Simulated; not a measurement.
# W_Hf (0) in a 96-atom cell of HfO2 (P2_1/c)

One charge state (0) of a substitutional impurity in HfO2 (P2_1/c), run in a cell of 96 host atoms with 1 Hf taken out and 1 W put in.

Method: plane-wave PAW DFT, r2SCAN; relaxation and single points of a defect supercell.

### Step 1. Set-up

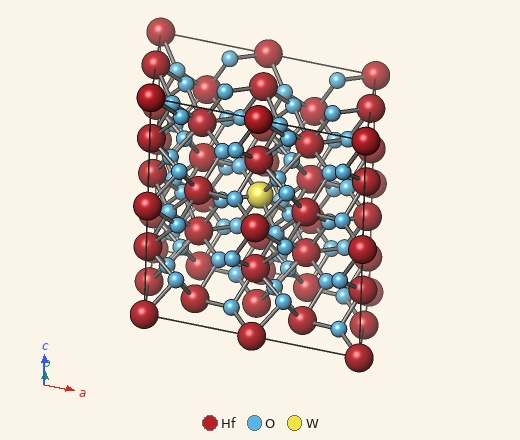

The cell as given, slightly off an axis (hafnium red, oxygen blue, tungsten yellow). Bonds to atoms that aren't drawn are left out. Some periodic images of atoms are drawn too.

The cell holds 96 atoms: 31 Hf, 64 O and 1 W. Its edges and angles: a = 10.229 Å, b = 10.363 Å, c = 10.593 Å, α = 90.0°, β = 99.5°, γ = 90.0°. It derives from HfO2 (space group P2_1/c). Nearest the centre at fractional (0.638, 0.521, 0.604): W88 at 0.00 Å, O93 at 2.04 Å, O22 at 2.05 Å, O68 at 2.14 Å, O84 at 2.14 Å, O91 at 2.16 Å, O53 at 2.24 Å, O90 at 2.25 Å.

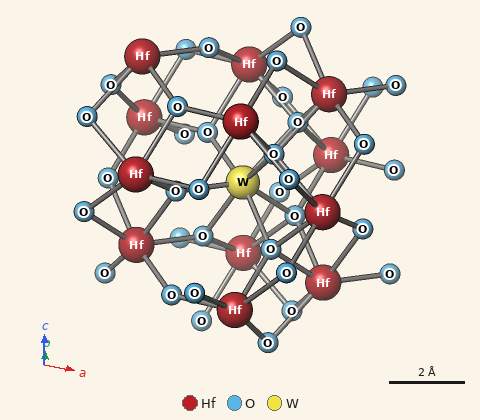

The atoms within 5 Å of the centre.

The host's dielectric constants go in as inputs: principal values (4.68, 5.06, 5.10) for the electrons alone, principal values (15.30, 19.46, 21.76) with the ions, computed on the host (DFPT, PBEsol, on the r2SCAN cell), and a cell off the functional's own equilibrium shifts the ionic part.

The cell's shortest repeat is 10.2 Å.

The run is spin-polarised, with the moment locked to 2 μB.

### Step 2. Geometry, r2SCAN

Each atom starts 0.05 Å or so off its site in a random direction. Forces are taken at one point at (¼, ¼, ¼). The moment is locked at 2 μB to get this spin state; other moments, where tried, are runs of their own.

File q0_M2.relax/input.yaml:

```yaml
crystal:
  lattice:
    - [10.22945049, 0.0, 0.00878192]
    - [0.0, 10.36262867, 0.0]
    - [-1.7504376, 0.0, 10.44767514]
  atoms:
    - { symbol: Hf, position: [0.13808867, 0.22908642, 0.35413071] }
    - { symbol: Hf, position: [0.36191133, 0.47908642, 0.39586929] }
[... 2 atom lines left out ...]
    - { symbol: O, position: [0.22399849, 0.37118579, 0.48921096] }
[... 5 atom lines left out ...]
    - { symbol: O, position: [0.46502867, 0.33326232, 0.32786839] }
[... 2 atom lines left out ...]
    - { symbol: Hf, position: [0.36191133, 0.47908642, 0.89586929] }
    - { symbol: Hf, position: [0.36191133, 0.27091358, 0.64586929] }
[... 6 atom lines left out ...]
    - { symbol: O, position: [0.46502867, 0.41673768, 0.57786839] }
    - { symbol: O, position: [0.46502867, 0.33326232, 0.82786839] }
[... 6 atom lines left out ...]
    - { symbol: O, position: [0.27600151, 0.62118579, 0.26078904] }
[... 4 atom lines left out ...]
    - { symbol: O, position: [0.46502867, 0.83326232, 0.32786839] }
    - { symbol: O, position: [0.03497133, 0.58326232, 0.42213161] }
[... 2 atom lines left out ...]
    - { symbol: Hf, position: [0.36191133, 0.77091358, 0.64586929] }
[... 2 atom lines left out ...]
    - { symbol: O, position: [0.27600151, 0.62118579, 0.76078904] }
    - { symbol: O, position: [0.27600151, 0.62881421, 0.51078904] }
[... 1 atom line left out ...]
    - { symbol: O, position: [0.03497133, 0.66673768, 0.67213161] }
    - { symbol: O, position: [0.46502867, 0.91673768, 0.57786839] }
    - { symbol: O, position: [0.46502867, 0.83326232, 0.82786839] }
    - { symbol: O, position: [0.03497133, 0.58326232, 0.92213161] }
    - { symbol: Hf, position: [0.63808867, 0.22908642, 0.35413071] }
    - { symbol: Hf, position: [0.86191133, 0.47908642, 0.39586929] }
[... 2 atom lines left out ...]
    - { symbol: O, position: [0.72399849, 0.37118579, 0.48921096] }
[... 2 atom lines left out ...]
    - { symbol: O, position: [0.72399849, 0.37881421, 0.23921096] }
[... 4 atom lines left out ...]
    - { symbol: Hf, position: [0.63808867, 0.22908642, 0.85413071] }
    - { symbol: Hf, position: [0.86191133, 0.47908642, 0.89586929] }
    - { symbol: Hf, position: [0.86191133, 0.27091358, 0.64586929] }
[... 1 atom line left out ...]
    - { symbol: O, position: [0.72399849, 0.37118579, 0.98921096] }
    - { symbol: O, position: [0.77600151, 0.12118579, 0.76078904] }
    - { symbol: O, position: [0.77600151, 0.12881421, 0.51078904] }
    - { symbol: O, position: [0.72399849, 0.37881421, 0.73921096] }
    - { symbol: O, position: [0.53497133, 0.16673768, 0.67213161] }
    - { symbol: O, position: [0.96502867, 0.41673768, 0.57786839] }
    - { symbol: O, position: [0.96502867, 0.33326232, 0.82786839] }
[... 1 atom line left out ...]
    - { symbol: Hf, position: [0.63808867, 0.72908642, 0.35413071] }
[... 3 atom lines left out ...]
    - { symbol: O, position: [0.72399849, 0.87118579, 0.48921096] }
    - { symbol: O, position: [0.77600151, 0.62118579, 0.26078904] }
    - { symbol: O, position: [0.77600151, 0.62881421, 0.01078904] }
[... 1 atom line left out ...]
    - { symbol: O, position: [0.53497133, 0.66673768, 0.17213161] }
[... 2 atom lines left out ...]
    - { symbol: O, position: [0.53497133, 0.58326232, 0.42213161] }
    - { symbol: Hf, position: [0.63808867, 0.72908642, 0.85413071] }
[... 1 atom line left out ...]
    - { symbol: Hf, position: [0.86191133, 0.77091358, 0.64586929] }
    - { symbol: W, position: [0.63808867, 0.52091358, 0.60413071], spin: 2.0 }
[... 1 atom line left out ...]
    - { symbol: O, position: [0.77600151, 0.62118579, 0.76078904] }
    - { symbol: O, position: [0.77600151, 0.62881421, 0.51078904] }
    - { symbol: O, position: [0.72399849, 0.87881421, 0.73921096] }
    - { symbol: O, position: [0.53497133, 0.66673768, 0.67213161] }
[... 2 atom lines left out ...]
    - { symbol: O, position: [0.53497133, 0.58326232, 0.92213161] }
  host:
    repeats: [2, 2, 2]
    atoms:
      - { symbol: Hf, position: [0.27617734, 0.45817284, 0.70826142] }
      - { symbol: Hf, position: [0.72382266, 0.95817284, 0.79173858] }
      # ... 10 more atoms of the perfect host
basis:
  ecutwfc: 500
  xc_grid: 2
hamiltonian:
  xc: r2scan
  pseudopotentials: { kind: paw, paw: { folder: soft_1 } }
kpoints:
  mp_grid: { grid: [1, 1, 1], shift: [0.25, 0.25, 0.25] }
magnetization:
  spin_polarized: true
  initial_magnetization: 2
  spin_locking: { lock_magnetization: hard }
scf:
  occupations: { method: fixed }
  max_iter: 80
output:
  forces: true
  charged_corrections:
    epsilon: [[5.04, 0.0, 0.14], [0.0, 5.06, 0.0], [0.14, 0.0, 4.74]]
    static_epsilon: [[21.35, 0.0, 1.58], [0.0, 19.46, 0.0], [1.58, 0.0, 15.71]]
    defect_position: [0.638089, 0.520914, 0.604131]
relax:
  f_tol: 0.02
  max_steps: 80
  random_displacement: { amplitude: 0.05, seed: 5357 }
checkpoint:
  write: "../q0_M2.relax.run"
  compress: false
  write_wavefunctions: true
  write_every: 100000
```

Command:

```bash
dft run input.yaml --threads 32 --pin off --max-ram 56524MiB --backend cuda --events-out ev --progress --plain --runs-dir out --max-vram 78GiB
```

Log:

```text
Warning: This run holds its total moment fixed (magnetization.spin_locking.lock_magnetization: hard) and mixes its density by anderson or broyden (scf.mixing.algorithm, typed or taken by auto). Slabs  [...]
Engine: dft, aarch64-unknown-linux-gnu
[...]
Pseudopotential: Hf, paw, valence charge 26, recommended cutoff 500 eV (meta_gga), soft_1/Hf.paw
Pseudopotential: O, paw, valence charge 6, recommended cutoff 500 eV (meta_gga), soft_1/O.paw
Pseudopotential: W, paw, valence charge 14, recommended cutoff 500 eV (meta_gga), soft_1/W.paw
Functional definition: r2SCAN
[...]
Crystal: 96 atoms, lattice volume = 1107.655 Å³
Basis set: ecut = 500 eV, 28081 PW (Γ), exchange–correlation on 150×160×160 points (8 copies of the dense FFT grid, shifted against one another)
Bands: 724, of which v1, the nominal top of the filled ones, is band 602 counted from 1 (601 counted from 0)
[...]
k-points: 1
[...]
Functional: x = r2scan, c = r2scan; τ floored in thin density (d = 2e-4 eV/Å³)
SCF iter   1: F=—  HF=-534753.953450 eV  |F-HF|=—  |Δ(HF+E_count)|=         —  Δρ=5.42e-2 (↑5.42e-2 ↓4.67e-2)  dr2=1.82e2  dr2_τ=1.90e0  dr2_m=1.59e0  M=2.000 μB ∫|m|=2.159 μB  β_m=1.20  ethr=3.10e-3  [...]
[...]
spin=Collinear: Resta preconditioning applied to the charge; magnetization (m = ρ↑ − ρ↓) channel mixes plain (no charge-response kernel on spin).
SCF iter   2: F=—  HF=-534730.174394 eV  |F-HF|=—  |Δ(HF+E_count)|=    2.38e1  Δρ=3.34e-2 (↑3.21e-2 ↓3.34e-2)  dr2=7.44e1  dr2_τ=4.79e-1  dr2_m=5.44e-2  M=2.000 μB ∫|m|=2.137 μB  β_m=1.20  ethr=3.10e- [...]
[...]
SCF 1 converged in 14 iterations: F = -534724.928059 eV  dr2 = 4.74e-6
[...]
SCF 2 converged in 9 iterations: F = -534726.503002 eV  dr2 = 8.30e-6
[...]
SCF 7 converged in 2 iterations: F = -534727.294391 eV  dr2 = 5.94e-8
[...]
```

Wall time 15 s (1 × NVIDIA GB200 with 32 threads of Arm Neoverse V2, shared host); peak memory 4 GiB; 49 s of CPU time.

Relaxation path:

```
step  energy less that of the first step (eV)  largest force component (eV/Å)
   1                                   0.0000                          1.8535
   2                                  -1.5749                          1.2888
   3                                  -2.3260                          0.4875
   4                                  -2.3628                          0.0732
   5                                  -2.3661                          0.0253
   6                                  -2.3663                          0.0075
```

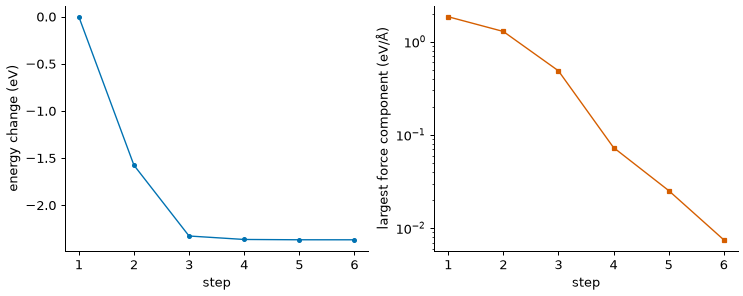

Energy and largest force along the relaxation.

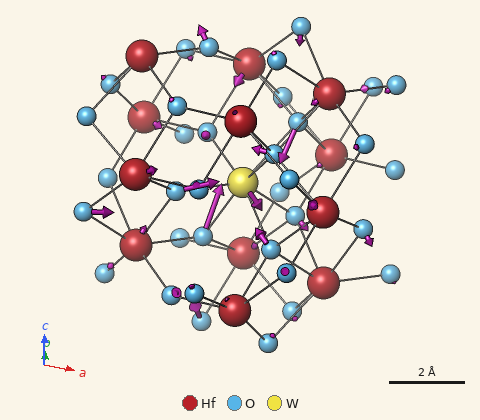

Displacements in the relaxation from the typed sites near the centre, exaggerated, the mean shift taken out; the longest in the cell stands for 0.08 Å.

The atoms that moved most (Å, from the sites as typed, ahead of the random displacement, the mean shift of all atoms taken out):

```
atom      dx      dy      dz  length
 O84   0.011   0.018   0.076   0.079
 O90  -0.014  -0.029  -0.055   0.064
 O22   0.055   0.012   0.022   0.060
 O81  -0.017  -0.026   0.034   0.046
 W88   0.027   0.004  -0.028   0.039
  O5   0.037   0.007   0.004   0.038
 O53  -0.024   0.020   0.017   0.035
 O96  -0.016   0.010   0.021   0.028
```

The largest force component ends at 0.0075 eV/Å, within the tolerance of 0.02 eV/Å. The energy fell by 2.37 eV, counted from the randomly displaced start.

Neighbours of W88 at the end:

```
atom  distance (Å)
 O22         2.019
 O93         2.053
 O84         2.058
 O91         2.139
 O68         2.142
 O53         2.179
 O90         2.193
 Hf2         3.304
```

### Step 3. Levels and charges at this geometry

Defect states can disperse in a cell of this size, so the energy is taken again at a 2×2×2 shifted mesh, on the relaxed structure. This run also reports how far each state near the gap is spread, and the spin density at the nuclei.

The sampling is now a 2×2×2 shifted mesh.

File q0_M2.point/input.yaml:

```yaml
crystal:
  checkpoint: "../q0_M2.relax.run"
  host: checkpoint
basis:
  ecutwfc: 500
  xc_grid: 2
hamiltonian:
  xc: r2scan
  pseudopotentials: { kind: paw, paw: { folder: soft_1 } }
kpoints:
  mp_grid: { grid: [2, 2, 2], shift: [0.5, 0.5, 0.5] }
magnetization:
  spin_polarized: true
  initial_magnetization: 2
  spin_locking: { lock_magnetization: hard }
scf:
  occupations: { method: fermi_dirac, width: 0.01 }
  max_iter: 80
output:
  forces: true
  eigenvalues: true
  charged_corrections:
    epsilon: [[5.04, 0.0, 0.14], [0.0, 5.06, 0.0], [0.14, 0.0, 4.74]]
    static_epsilon: [[21.35, 0.0, 1.58], [0.0, 19.46, 0.0], [1.58, 0.0, 15.71]]
    defect_position: [0.638089, 0.520914, 0.604131]
  eigenstates: { localisation: true }
  populations: true
  efg: {}
  band_densities: [{ bands: [v1, v1] }, { bands: [c1, c1] }]
  write_density: true
  write_potential: true
  volumetric_format: npy
checkpoint:
  read: "../q0_M2.relax.run"
  write: "../q0_M2.point.run"
  compress: false
  write_wavefunctions: false
  write_every: 100000
```

Log:

```text
[...]
crystal.checkpoint: the structure is that of <dir>, a `relax` run, at its step 6: its result, under r2scan at a charge of 0 e; 96 atoms read, 1 with a starting moment; crystal.structure_sha256 for thi [...]
Hf, W: output.efg is read without spin–orbit coupling, which moves field gradients at and beside such atoms by some per cent and up to a factor of two; PAW files take it under magnetization.noncolline [...]
[...]
Crystal: 96 atoms, lattice volume = 1107.655 Å³
Basis set: ecut = 500 eV, 28081 PW (Γ), exchange–correlation on 150×160×160 points (8 copies of the dense FFT grid, shifted against one another)
Bands: 724, of which v1, the nominal top of the filled ones, is band 602 counted from 1 (601 counted from 0)
[...]
k-points: 4 of 8 (time reversal used)
[...]
SCF 1 converged in 5 iterations: F = -534727.286474 eV  dr2 = 2.92e-8
[...]
SCF converged after 5 iterations
[...]
--- Löwdin populations: 96 sites ---
[...]
spilling = 0.002748 (of n_electrons = 1204.000000)
--- Band densities, each state counted as filled ---
[...]
```

Run time: 17 s. Hardware: 1 × NVIDIA GB200 with 32 threads; peak memory 5.2 GiB; 4.4 min of CPU time.

Under r2SCAN at a 2×2×2 shifted mesh the largest force component on this structure is 0.01 eV/Å.

States next to the filling edge at the first k-point, on the run's own zero (eigenstates.tsv). The participation number counts the atoms that a state is spread over, of 96; bands count from 0.

```
spin  band  energy (eV)  occupation  participation  largest share on  share
down   595       12.079        1.00           44.4               O21   0.04
down   596       12.097        1.00           43.2               O93   0.06
down   597       12.169        1.00           64.4               O34   0.02
down   598       12.214        1.00           42.3               O93   0.04
down   599       12.414        1.00           36.5               O93   0.04
down   600       12.443        1.00           39.3               O93   0.04
down   601       17.110        0.00            7.4               W88   0.35
down   602       17.261        0.00           10.2               W88   0.30
down   603       17.372        0.00           39.0               W88   0.11
down   604       17.471        0.00           44.8               W88   0.08
down   605       17.566        0.00           51.3               W88   0.06
  up   597       12.161        1.00           64.1               O34   0.03
  up   598       12.202        1.00           40.6               O21   0.04
  up   599       12.396        1.00           28.5               O72   0.05
  up   600       12.434        1.00           29.7               O21   0.05
  up   601       15.133        1.00            2.5               W88   0.62
  up   602       15.267        1.00            2.7               W88   0.60
  up   603       17.279        0.00            6.3               W88   0.38
  up   604       17.337        0.00           46.3               W88   0.09
  up   605       17.412        0.00           59.4              Hf64   0.04
  up   606       17.518        0.00           63.4              Hf27   0.03
  up   607       17.668        0.00           53.7              Hf76   0.04
```

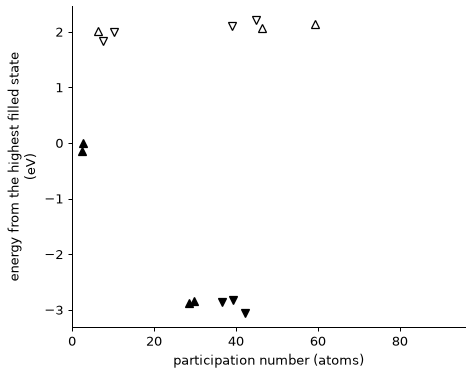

States next to the filling edge at the first k-point: energy against spread. Filled marks are occupied, open marks empty; triangles up and down are the spins.

Under r2SCAN at the first k-point of a 2×2×2 shifted mesh, the highest filled state is spin up, spread over 3 of 96 atoms, and the lowest empty one, 1.84 eV above it, is spin down, spread over 7 of 96 atoms.

The largest moments in the atoms' spheres: W88 0.88, O93 0.04, O68 0.03, O91 0.02, O22 0.02, O53 0.02 μB.

Isotropic hyperfine couplings from the contact spin densities (Fermi contact term with core polarisation, no dipolar part), the largest:

```
atom  isotope  distance from the centre (Å)  contact spin density (e/Å³)  A (MHz)
 W88     183W                          0.04                        -9.83   -137.2
Hf50    177Hf                          3.46                        0.617      8.3
Hf85    177Hf                          3.39                        0.613      8.2
Hf63    177Hf                          3.41                        0.456      6.1
Hf87    177Hf                          3.43                        0.359      4.8
Hf62    177Hf                          3.54                        0.320      4.3
 O22      17O                          2.00                       0.0864     -3.9
 Hf2    177Hf                          3.30                        0.276      3.7
 O91      17O                          2.18                       0.0739     -3.3
Hf15    177Hf                          3.89                        0.239      3.2
```

From the caveats of place-levels on the r2SCAN run of this state at a 2×2×2 shifted mesh, each cut to its opening words:

- charge 0 (2 μB): flagged: stability check not made

### Step 4. What came out

```yaml
charge: 0
total_moment: 2.00 μB, locked in the input
energy_gained_in_the_first_finished_relaxation_of_this_state_as_set_up: 2.37 eV, from the randomly displaced start
largest_displacement_from_the_ideal_sites: 0.08 Å
neighbours_of_w88: O 2.02, O 2.05, O 2.06, O 2.14, O 2.14, O 2.18, O 2.19 Å
move_of_w88_off_its_site: 0.04 Å
highest_filled_state_at_the_first_k_point: spin up, spread over 3 of 96 atoms
lowest_empty_state_at_the_first_k_point: 1.84 eV above it, spin down, spread over 7 of 96 atoms
largest_contact_hyperfine_coupling: -137 MHz (183W, W88)
```

At charge 0 the cell relaxes by 2.37 eV from its start (a figure that depends in part on that start) in its first finished relaxation; after the last one (r2SCAN) atoms stand up to 0.08 Å from the ideal sites; at the first k-point the highest filled state is spread over 3 of 96 atoms and the lowest empty one lies 1.84 eV above it. place-levels (r2SCAN) holds charge 0 at 2 μB (lowest) and 0 μB (0.99 eV over the lowest), and puts (+1/0) at 2.82 eV and (0/−1) at 4.19 eV above the valence top, with a gap of 4.60 eV. The energy fell by 2.366 eV from the randomly displaced start; against the sites as typed, O84 ends farthest off, by 0.08 Å, once the mean shift is taken out. What this leaves open: r2SCAN makes the gap too small and tends to spread out bound carriers; spin–orbit coupling, which can matter with heavy atoms, is left out.

[Logs are printed without paths, hosts, clocks, repeated set-up lines and the standing remarks that a program may print on its own settings, such as how far it seeks lower states.]

[Hosts, paths, dates, database ids (printed as entryN), source tags and the programs' standing remarks are cut or masked in the printed files.]

[A defect's name tells the site on which it was built; relaxed atoms can leave that site.]

[For some hosts the program warned that the k-mesh of the response run may be too coarse for force constants and the static dielectric constant; such warnings are not shown here.]
